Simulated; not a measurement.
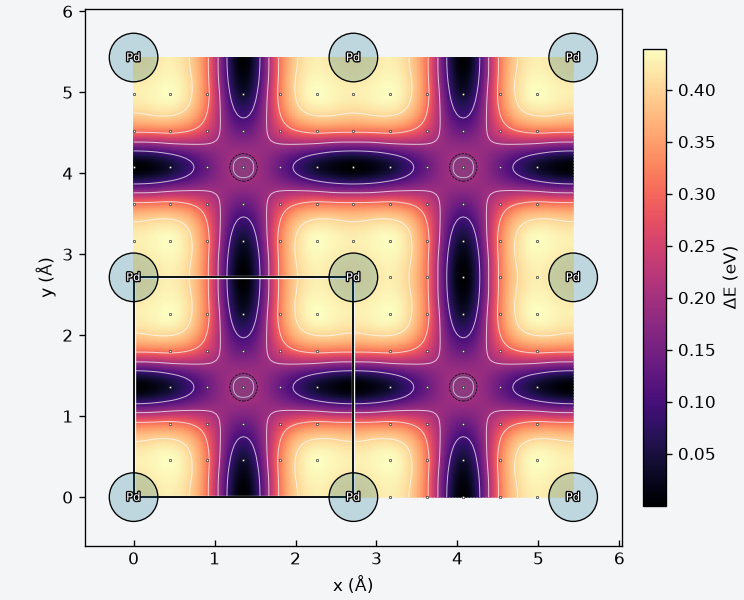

F on a Pd(100) slab cut from the Fm-3m phase, its upper half relaxed before the scan (3 atoms of substrate and one adsorbate in a 1 × 1 cell). 
- F is moved over the surface cell; relaxed at each place: the height of the adsorbate's atoms; substrate rigid; the origin of the map has the adsorbate above Pd3.
- Places are given modulo a cell vector. The map is drawn in real space over the plane of the surface.
- The grid has 6 × 6 points; 10 points were computed and 26 follow by symmetry.
- All energies are given in eV relative to the lowest grid point.
- With one adsorbate in each 1 × 1 cell, its nearest image is 2.7 Å away, so neighbouring adsorbates interact.
- These are results of DFT LDA, scalar-relativistic, plane waves, PAW, not measurements. Settings: cutoff 420 eV, k-mesh 10×10×1, gaussian smearing 0.1 eV, no spin polarisation.

In the figure: a smooth colour map with a few white contour lines, dots at the grid points, labelled circles for the atoms of the top layer and small ones for the second layer, the outline of one cell of the 2 × 2 shown. Between grid points the surface is interpolated.

The lowest grid point is at a bridge site between two Pd atoms, (0/6, 3/6) of the cell vectors; the map holds 2 wells of about this depth. There is a further well near the top site over a surface Pd atom, (0/6, 0/6) of the cell vectors (0.412 eV above the lowest at that grid point). The highest grid point, (1/6, 1/6) of the cell vectors [nearest 1 Pd at 1.86 Å], lies 0.439 eV above the lowest. On the interpolated surface the easiest way out of the lowest well to a well of about the same depth near a bridge site between two Pd atoms, (3/6, 0/6) of the cell vectors passes a barrier of about 0.19 eV. At the lowest point the adsorbate has 2 Pd at 2.00 Å as nearest neighbours, at the highest 1 Pd at 1.86 Å. Its relaxed height above the top atom is 1.47 Å at the lowest and 1.75 Å at the highest point.

The level of theory is changed to DFT PBE, scalar-relativistic, plane waves, PAW; with it change the cell, relaxed at the new level (first cell vector 2.788 Å, before 2.715 Å). With one adsorbate in each 1 × 1 cell, its nearest image is 2.8 Å away, so neighbouring adsorbates interact.

### What will the new map look like?

The lowest place stays at a bridge site between two Pd atoms, (0/6, 3/6) of the cell vectors. The span from the lowest to the highest grid point shrinks from 0.439 to 0.373 eV. The easiest pass out of the lowest well goes from about 0.19 to about 0.21 eV on the interpolated surfaces. Higher wells of the new map: the top site over a surface Pd atom, (0/6, 0/6) of the cell vectors, 0.346 eV up (that grid point lay 0.412 eV up before). In the new map: at the lowest point the adsorbate has 2 Pd at 2.04 Å as nearest neighbours, at the highest 1 Pd at 1.90 Å. Its relaxed height above the top atom is 1.50 Å at the lowest and 1.78 Å at the highest point.

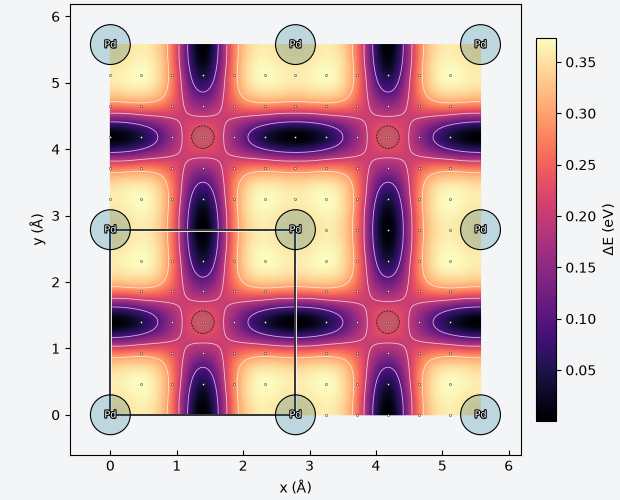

The map after the change, on a colour scale of its own. Drawn: a smooth colour map with a few white contour lines, dots at the grid points, labelled circles for the atoms of the top layer and small ones for the second layer, the outline of one cell of the 2 × 2 shown. Between grid points the surface is interpolated.

Of two timed runs behind this (inputs of 4 atoms), the shorter took 7.8 min of wall time and the longer 14 min, on one thread of Arm Neoverse V1 or Intel Xeon Platinum 8488C (Sapphire Rapids). Launch command: `dft run input.yaml --threads 1 --pin off --max-ram 3072MiB --backend cpu --events-out ev --progress --plain --runs-dir out`. The hosts were shared, and the program was a development build.
